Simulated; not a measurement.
# The crystal structure of Zn₃S₂O₉

Zn₃S₂O₉ (space group P2₁/m, No. 11), with a = 7.398 Å, b = 6.648 Å, c = 7.932 Å and β = 117.7°. The picture shows the structure after relaxing cell and atoms with r²SCAN.

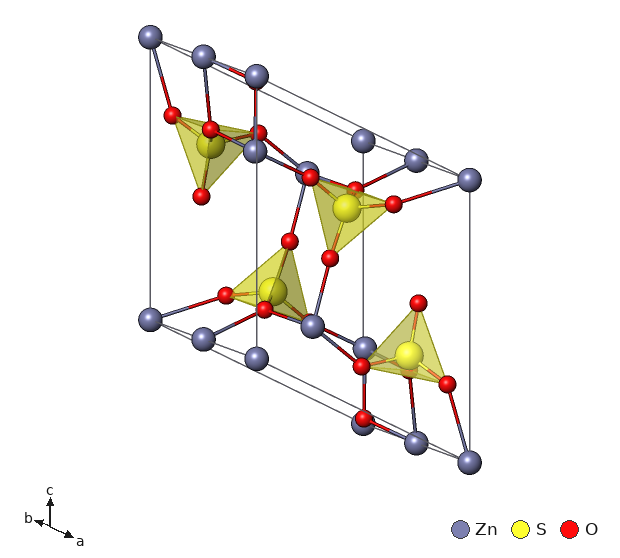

The S atoms sit inside the shaded polyhedra. Thin lines mark the conventional cell.

Of the 6 Zn atoms in the cell, 2 have six O neighbours, two at 1.91 Å and four at 2.23–2.25 Å, at the corners of a distorted octahedron. The other 4 have five O neighbours, 1.92–2.18 Å away. Each S has four O neighbours, 1.46–1.49 Å away, at the corners of a tetrahedron. No two SO₄ tetrahedra have an atom in common. Taken together, the bonds run through the whole crystal in three dimensions.

With 2 formula units in a cell of 345.3 Å³ the density is 3.89 g/cm³. The run says nothing on whether this crystal structure is the stable one.

Measured cost: 4.6 min on 4 threads of Arm Neoverse V1, shared host (cell relaxation, r2SCAN, Zn3S2O9, 28 atoms, k-mesh 4×4×4, cutoff 500 eV).
